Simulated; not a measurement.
**ZnO2: single-point calculation**

System: ZnO2 (P1, 12 atoms in the cell).
Method: DFT LDA, scalar-relativistic, plane waves, PAW, PAW set soft_1, no spin polarisation.

The structure derives from a Materials Project entry. Figures and captions count atoms from 1; the log counts them from 0 in places.

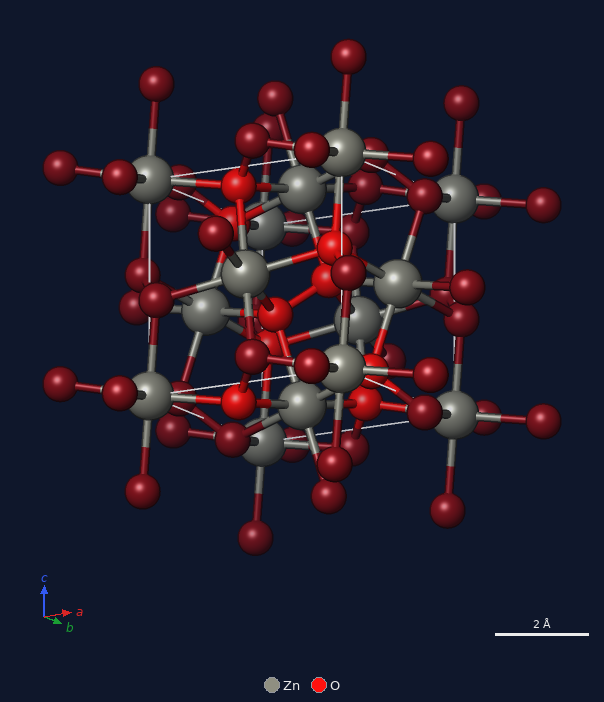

Figure 1. The input geometry (ball-and-stick view of the cell of the calculation, seen at an oblique angle; neighbours outside the cell are drawn fainter).

Input file:
```yaml
crystal:
  lattice:
    - [4.8031443982, 0.0, 0.0]
    - [0.0, 4.8031443982, 0.0]
    - [0.0, 0.0, 4.8031443982]
  atoms:
    - { symbol: Zn, position: [0.0, 0.5, 0.5] }
    - { symbol: Zn, position: [0.5, 0.5, 0.0] }
    - { symbol: Zn, position: [0.5, 0.0, 0.5] }
    - { symbol: Zn, position: [0.0, 0.0, 0.0] }
    - { symbol: O, position: [0.4124170647, 0.0875829353, 0.9374006983] }
    - { symbol: O, position: [0.0875829353, 0.9124170647, 0.4124170647] }
    - { symbol: O, position: [0.9124170647, 0.4124170647, 0.0875829353] }
    - { symbol: O, position: [0.5875829353, 0.5875829353, 0.5875829353] }
    - { symbol: O, position: [0.4124170647, 0.4124170647, 0.4124170647] }
    - { symbol: O, position: [0.0875829353, 0.5875829353, 0.9124170647] }
    - { symbol: O, position: [0.9124170647, 0.0875829353, 0.5875829353] }
    - { symbol: O, position: [0.5875829353, 0.9124170647, 0.0875829353] }
basis:
  ecutwfc: 420
kpoints:
  mp_grid: { grid: [6, 6, 6] }
hamiltonian:
  xc: lda
  pseudopotentials: { kind: paw, paw: { folder: soft_1 } }
scf:
  occupations: { method: gaussian, width: 0.05 }
output:
  forces: true
  stress: true
  eigenvalues: true
  write_density: true
  write_potential: true
  elf: true
  volumetric_format: npy
```

Machine: 4 threads of Arm Neoverse V2, 24 GiB of memory available, shared host.

Run as:
```bash
dft run input.yaml --threads 4 --pin off --max-ram 8192MiB --backend cpu --events-out ev --progress --plain --runs-dir out
```

The program's output:
```
Warning: [file] the record states the generating functional pbe (its physics header spells it `PBE`), which answers neither for hamiltonian.xc's functional nor for the lda family's — results may be inconsistent (PPs are generated against a specific XC)
Warning: [file] the record states the generating functional pbe (its physics header spells it `PBE`), which answers neither for hamiltonian.xc's functional nor for the lda family's — results may be inconsistent (PPs are generated against a specific XC)
Engine: dft, aarch64-unknown-linux-gnu
Pseudopotentials: kind: paw
Pseudopotential: Zn, paw, valence charge 12, recommended cutoff 420 eV (normal), [file]
Pseudopotential: O, paw, valence charge 6, recommended cutoff 420 eV (normal), [file]
Functional definition: SPW92
  exchange = slater_x
  correlation = pw_c
Crystal: 12 atoms, lattice volume = 110.809 Å³
Basis set: ecut = 420 eV, 2109 PW (Γ)
Bands: 60, of which v1, the nominal top of the filled ones, is band 48 counted from 1 (47 counted from 0)
Symmetry: 1 space group operations
Space group: P1 (ITA 1), of the structure as read, at distance tolerance 4.8e-5 Å
k-points: 112 of 216 (time reversal used)
Non-local potential: Zn, projectors of the file, l = 0: 2, l = 1: 2, l = 2: 3, l = 3: 1
Non-local potential: O, projectors of the file, l = 0: 2, l = 1: 2, l = 2: 1
PAW form: soft (Blöchl's): semilocal exchange-correlation on the pseudo side does not see the compensation charge
PAW frozen core: Zn, regenerated for the run's functional, and the local potential with it (the file was generated under x = pbe(κ = 0.804, μ = 0.2195149727645171), c = pbe(β = 0.06672455060314922))
PAW frozen core: O, regenerated for the run's functional, and the local potential with it (the file was generated under x = pbe(κ = 0.804, μ = 0.2195149727645171), c = pbe(β = 0.06672455060314922))
PAW one-centre angular grid: Zn, 590 points (default); XC on 64 Gauss nodes
PAW one-centre angular grid: O, 110 points (default); XC on 64 Gauss nodes
Initial density: superposition of atomic densities (chi_scale 0.1, normalization cell, long waves kept (reshape's long-wave potential 0.01 eV rms))
Initial wavefunctions: pseudopotential atomic-orbital guess
Functional: x = slater, c = lda
SCF iter   1: F=—  HF=-17424.808321 eV  |F-HF|=—  |Δ(HF+E_count)|=         —  Δρ=1.81e-1  dr2=2.20e1  ethr=3.10e-3  ⟨swp⟩=6.4  Hψ=27137  notcnv=0  defer=89
preconditioner: auto → Resta (q_TF=auto, 2.664 Å⁻¹)  ε∞=6.0  [insulator: Δε(μ)=2.555 eV  Ē_g=15.505 eV  σ=0.050 eV  W_gap=1.00  n_scr=32 (ndim 8)  ℏωp=34.6 eV  f_vac=0.000  D(μ)=0.00/eV (n_scr^D=0)  ε∞_Penn≈6.0]
SCF iter   2: F=—  HF=-17417.920867 eV  |F-HF|=—  |Δ(HF+E_count)|=    6.89e0  Δρ=6.40e-2  dr2=2.84e0  ethr=3.10e-3  ⟨swp⟩=3.7  Hψ=16471  notcnv=0  defer=608
SCF iter   3: F=—  HF=-17416.543539 eV  |F-HF|=—  |Δ(HF+E_count)|=    1.38e0  Δρ=3.06e-2  dr2=7.92e-1  ethr=2.96e-3  ⟨swp⟩=2.0  Hψ=12464  notcnv=0  defer=620
SCF iter   4: F=—  HF=-17416.321566 eV  |F-HF|=—  |Δ(HF+E_count)|=   2.22e-1  Δρ=1.35e-2  dr2=7.08e-2  ethr=8.24e-4  ⟨swp⟩=3.0  Hψ=11916  notcnv=0  defer=620
SCF iter   5: F=—  HF=-17416.354610 eV  |F-HF|=—  |Δ(HF+E_count)|=   3.30e-2  Δρ=2.61e-3  dr2=4.85e-3  ethr=7.38e-5  ⟨swp⟩=2.0  Hψ=12433  notcnv=0  defer=648
SCF iter   6: F=—  HF=-17416.352510 eV  |F-HF|=—  |Δ(HF+E_count)|=   2.10e-3  Δρ=8.47e-4  dr2=4.42e-4  ethr=5.05e-6  ⟨swp⟩=2.0  Hψ=11214  notcnv=0  defer=648
SCF iter   7: F=—  HF=-17416.352633 eV  |F-HF|=—  |Δ(HF+E_count)|=   1.23e-4  Δρ=2.56e-4  dr2=4.96e-5  ethr=4.60e-7  ⟨swp⟩=2.0  Hψ=9461  notcnv=0  defer=648
SCF iter   8: F=—  HF=-17416.352645 eV  |F-HF|=—  |Δ(HF+E_count)|=   1.19e-5  Δρ=2.26e-4  dr2=2.71e-5  ethr=5.16e-8  ⟨swp⟩=2.0  Hψ=10504  notcnv=0  defer=648
SCF iter   9: F=—  HF=-17416.352627 eV  |F-HF|=—  |Δ(HF+E_count)|=   1.80e-5  Δρ=2.68e-5  dr2=4.48e-7  ethr=2.82e-8  ⟨swp⟩=2.0  Hψ=10209  notcnv=0  defer=648
SCF iter  10: F=-17416.352627 eV  HF=-17416.352627 eV  |F-HF|=6.18e-11  |Δ(HF+E_count)|=   1.62e-8  Δρ=3.37e-6  dr2=1.04e-8  ethr=1.04e-10  ⟨swp⟩=17.9  Hψ=56540  notcnv=0
SCF 1 converged in 10 iterations: F = -17416.352627 eV  dr2 = 1.04e-8
  greatest PAW one-centre occupation: 0.996 electrons in one spin orbital (limit 2), on the Zn atom at site 1 (counted from 0), in its partial waves of l = 2
```

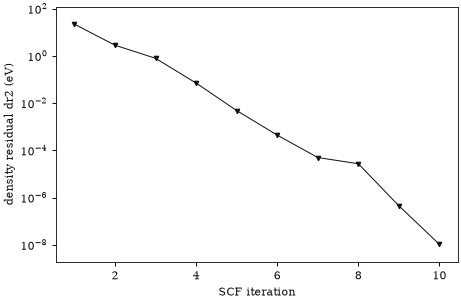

Figure 2. Convergence of the self-consistent field: density residual dr2 against the SCF iteration. The residual falls at every step.

```
SCF converged after 10 iterations
Free energy (F): -17416.352627 eV
Harris-Foulkes:  -17416.352627 eV  (|F-HF|=6.18e-11)
Internal energy: -17416.352627 eV  (E = F + TS)
E sigma→0 (E₀):  -17416.352627 eV
Fermi energy:    10.509928 eV
--- Per-component energies (eV) ---
  E_band       = 175.805113
  E_kinetic    = 1926.575667
  E_local      = -9280.792066  (includes V_loc(G=0)·N_el)
  E_nonlocal   = 3752.129674
  E_hartree    = 3379.990006
  E_xc         = -868.539783
  E_vxc        = -923.462289  (∫ρ·V_xc dr)
  E_paw        = -8523.093759  (= ΣΔE_a)
  E_vpaw       = -2058.627179  (= ΣTr[D̂ρ^β])
  E_aug_tail   = 0.005089  (compensation charges beyond the density's cutoff)
  E_ewald      = -7809.631400
  E_core_change = 7.003946  (= ΣΔE_core)
  E_smearing   = -0.000000  (= −TS)
  E_closure    = -0.000000  (closes the sum)
  Σ components = -17416.352627   (vs F -17416.352627, Δ=0.00e0)
--- Forces (eV/Å), atoms counted from 1 ---
  atom   1  Zn     0.00398547     0.00397665    -0.01079242
  atom   2  Zn     0.02168077     0.03624866     0.01887127
  atom   3  Zn    -0.03354058     0.03415100     0.21487550
  atom   4  Zn    -0.03387567    -0.01100095     0.02352612
  atom   5  O     -0.91085985     0.90947311    -1.74224522
  atom   6  O      0.02613985    -0.01168512     0.15375018
  atom   7  O     -0.00284690     0.02167958     0.01289639
  atom   8  O     -0.02195864     0.03504463     0.11865721
  atom   9  O      0.02361524    -0.03769223     0.10515699
  atom  10  O      0.00796248    -0.02298091    -0.02763283
  atom  11  O     -0.04117357     0.00332070     0.05535859
  atom  12  O      0.96086934    -0.96053279     1.07757921
  max |Σ_I F_I| component: 2.32e-6 eV/Å
--- Stress (GPa, compression-positive) ---
        0.853014      -0.959549       1.420100
       -0.959549       0.975796      -1.449365
        1.420101      -1.449365       1.014442
  P = ⅓ Tr σ = 0.9478 GPa (9.478 kbar)
--- Band table (eV; the first three rows and the last of 112) ---
  k-point 0: bands = ["-14.0522", "-13.3005", "-12.8836", "-12.8628", "-6.7044", "-6.6832", "-6.4641", "-6.0209", "0.8059", "1.0130", "1.0413", "1.0487", "1.9655", "1.9864", "2.0954", "2.9141", "2.9276", "2.9371", "2.9673", "2.9833", "3.0419", "3.0991", "3.6660", "3.7091", "3.7346", "3.7476", "3.7784", "3.8017", "3.9500", "3.9538", "3.9651", "3.9844", "3.9932", "3.9981", "4.0238", "4.0308", "4.1099", "4.2199", "4.2260", "4.4004", "6.0150", "6.0175", "6.1084", "8.9763", "9.0204", "9.0846", "9.3564", "9.4158", "12.4035", "12.6132", "12.6490", "12.7118", "13.8059", "16.2509", "16.5393", "16.6751", "19.3641", "19.4418", "19.5841", "20.3055"]
  k-point 1: bands = ["-14.0149", "-13.2990", "-12.8966", "-12.8735", "-6.7138", "-6.6797", "-6.4806", "-6.0647", "0.7250", "0.9161", "0.9776", "1.0466", "1.9373", "1.9936", "2.0910", "2.5009", "2.8383", "2.8749", "2.9220", "3.0525", "3.1210", "3.1498", "3.3822", "3.5702", "3.6919", "3.7288", "3.7743", "3.9364", "3.9494", "3.9579", "3.9811", "4.0015", "4.0138", "4.0378", "4.1180", "4.1947", "4.3908", "4.4668", "4.5258", "4.7660", "6.0575", "6.2173", "6.2222", "8.8605", "8.8695", "9.0433", "9.0593", "9.3835", "11.9400", "12.5756", "12.6729", "13.1685", "13.9042", "16.1508", "16.3883", "16.6204", "19.2210", "19.3616", "19.4783", "19.5853"]
  k-point 2: bands = ["-13.9302", "-13.3016", "-12.9630", "-12.8584", "-6.7337", "-6.6616", "-6.5215", "-6.1516", "0.5507", "0.6634", "0.9172", "1.0336", "1.8473", "2.0255", "2.1729", "2.2312", "2.6756", "2.7617", "2.8154", "2.9713", "3.1039", "3.3144", "3.3405", "3.4033", "3.6948", "3.7406", "3.7878", "3.8857", "3.9507", "3.9649", "4.0097", "4.0191", "4.0743", "4.1539", "4.2158", "4.2743", "4.6087", "4.7380", "5.0864", "5.5973", "6.0535", "6.8276", "6.8717", "8.1731", "8.4335", "8.4955", "9.0461", "9.3110", "11.7596", "12.3416", "12.6613", "13.3459", "14.3949", "15.7086", "16.1754", "16.4850", "18.6006", "19.1417", "19.4660", "19.5109"]
  k-point 111: bands = ["-13.7667", "-13.0233", "-13.0050", "-12.9875", "-6.9182", "-6.9001", "-6.8795", "-6.4889", "0.8310", "0.8409", "0.9181", "0.9662", "1.6209", "1.8283", "1.8558", "1.8779", "1.9690", "2.0362", "2.0510", "2.0681", "3.7978", "3.8121", "3.8439", "3.8453", "3.8901", "3.8964", "3.9032", "3.9193", "3.9476", "3.9844", "4.0039", "4.0234", "5.0779", "5.0885", "5.1227", "5.1321", "6.3931", "6.4967", "6.5715", "6.5889", "6.7399", "6.7678", "6.8097", "6.8557", "6.9570", "6.9594", "7.1866", "7.3428", "12.8839", "12.9238", "12.9355", "13.9643", "15.6767", "15.9869", "16.0362", "16.1739", "16.2324", "16.2602", "16.2850", "16.5462"]
```

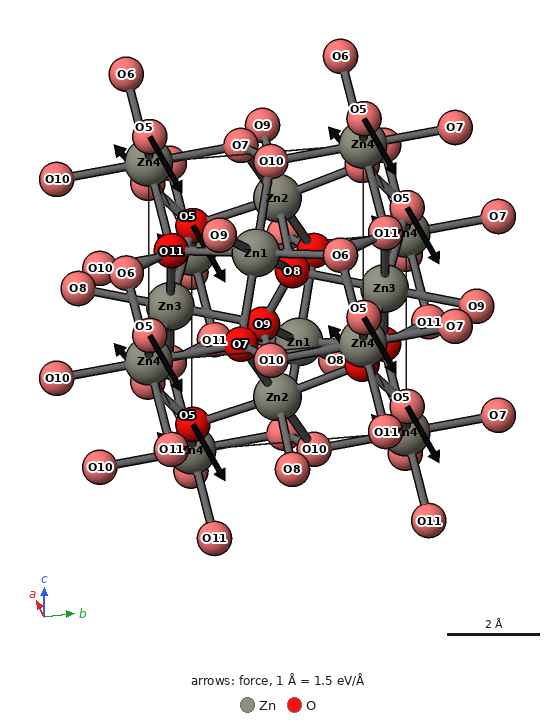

Figure 3. Forces on the atoms as black arrows (ball-and-stick view of the cell of the calculation, seen at an oblique angle; neighbours outside the cell are drawn fainter; atoms are numbered from 1 in the order of the input); the smallest are left out. The largest act on O5 (2.17 eV/Å); O12 (1.73 eV/Å). The geometry is not a stationary point of this energy.

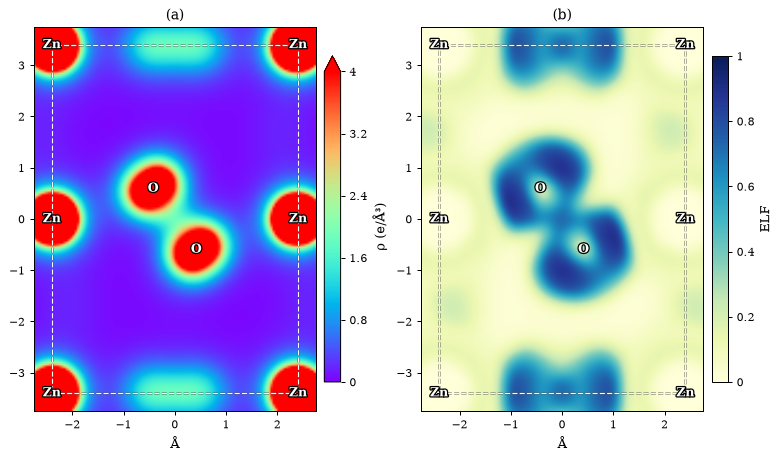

Figure 4. (a) valence electron density; (b) electron localisation function on the (110) plane of the conventional cell. Atoms in the plane: Zn and O. Zn–O (2.07 Å): ρ is about 0.5 e/Å³ halfway; the ELF is about 0.20 at the midpoint. O–O (1.46 Å): ρ at the midpoint is about 1.9 e/Å³; the ELF peaks at about 0.70 between the atoms. Away from the nuclei the density in this plane falls to 0.04 e/Å³ at its lowest. Core electrons are frozen (PAW), so the fields are smoothed inside the atomic spheres.

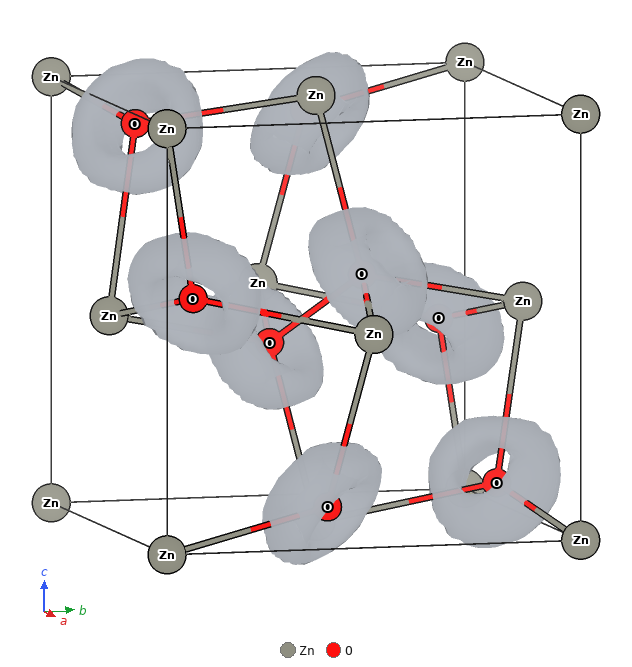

Figure 5. Isosurface of the electron localisation function at 0.8 (grey), seen slightly off an axis. Only the valence region is drawn (cores and ρ < 0.01 e/Å³ removed). Sticks mark near contacts. The outline is the cell set on symmetry axes. Along the contacts the grid gives the following. O–O (1.39 Å): the ELF peaks at about 0.75 between the atoms, as expected for localised, shared-pair bonding. Zn–O (2.05 Å): the ELF is about 0.20 at the midpoint.

Summary:

| quantity | value |
| --- | --- |
| outcome | converged |
| space group (tolerance 0.01 Å) | P1 (1) |
| electrons treated | 96 |
| free energy | −17416.3526 eV |
| Fermi energy | 10.510 eV |
| gap on the k-point mesh | 2.19 eV |
| pressure | 0.95 GPa |
| largest force (length of the vector) | 2.166 eV/Å |
| wall time | 31 s (CPU time 2.1 min) |
| peak memory | 0.78 GiB |

Warnings of the run: the PAW datasets were made with another functional.
